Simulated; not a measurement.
# SrO: vibrational heat capacity

SrO in the cubic space group Fm3̄m, with a = 5.064 Å. The phonons behind the curve were computed with LDA from force constants that density-functional perturbation theory gave on 4 × 4 × 4 wavevectors, at the computed lattice constants.

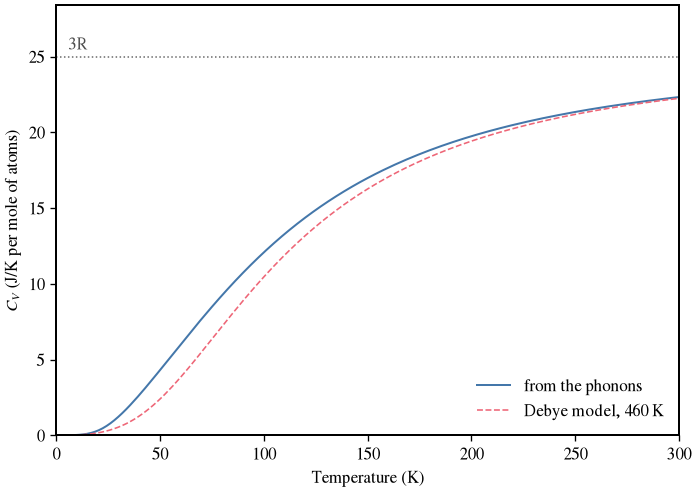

At 300 K the heat capacity is 22.3 J/K per mole of atoms, 90 % of the classical 3R = 24.9. Half of 3R is reached at 103 K. The highest phonon frequency is 472 cm⁻¹, which corresponds to 680 K: far below that temperature the stiffest modes are hardly excited. The dashed line is a Debye model with 460 K, taken from the second moment of the spectrum. It departs most near 66 K, where it is 2.2 J/K lower than the sum over the computed modes. The calculation is harmonic and at constant volume, so a measured heat capacity at constant pressure lies somewhat higher at high temperature.

Run time: 60 s on 4 threads of Arm Neoverse N1, shared host (DFPT phonons, LDA, SrO, 2 atoms, k-mesh 8×8×8, cutoff 420 eV, q-mesh 4×4×4).
